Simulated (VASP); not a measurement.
# The band structure of TlCl, by element

TlCl (space group Fm3̄m, No. 225), a = 6.439 Å. An LDA calculation with spin–orbit coupling by VASP (8 × 8 × 8 k-points). The size of the dots shows how much of each state lies on each element, as shares of the weight projected on atoms.

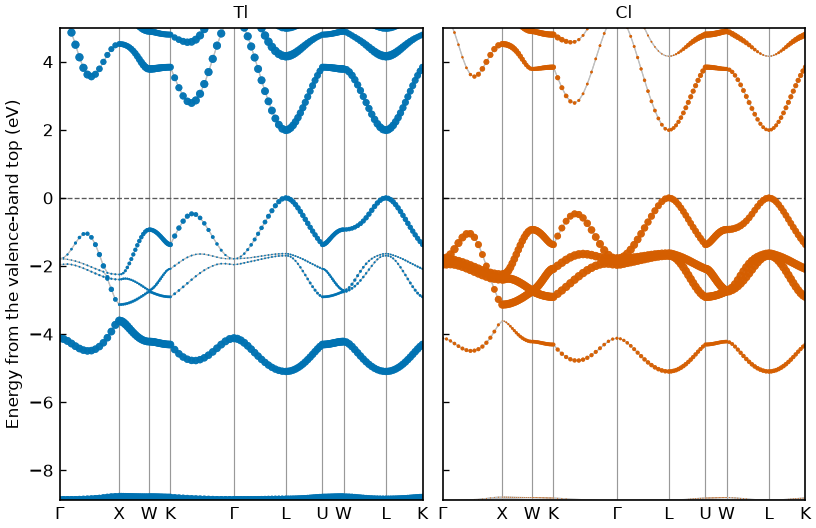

At the valence-band top, at L, 63 % of the weight lies on Cl and 37 % on Tl. At the conduction-band bottom, at L, 84 % of the weight lies on Tl and 16 % on Cl. Both band edges lie at L on this path. The smallest gap on the path, 1.99 eV, is a vertical one to within 0.01 eV. Gaps from LDA tend to fall short of measured ones, often by a third or more. TlCl normally takes another structure (Pm3̄m).

Measured cost: 95 s on 4 MPI ranks of Intel Xeon 6975P-C (Granite Rapids), shared host (VASP, SCF and bands, LDA, spin-orbit, TlCl, 2 atoms, k-mesh 8×8×8, cutoff 400 eV).
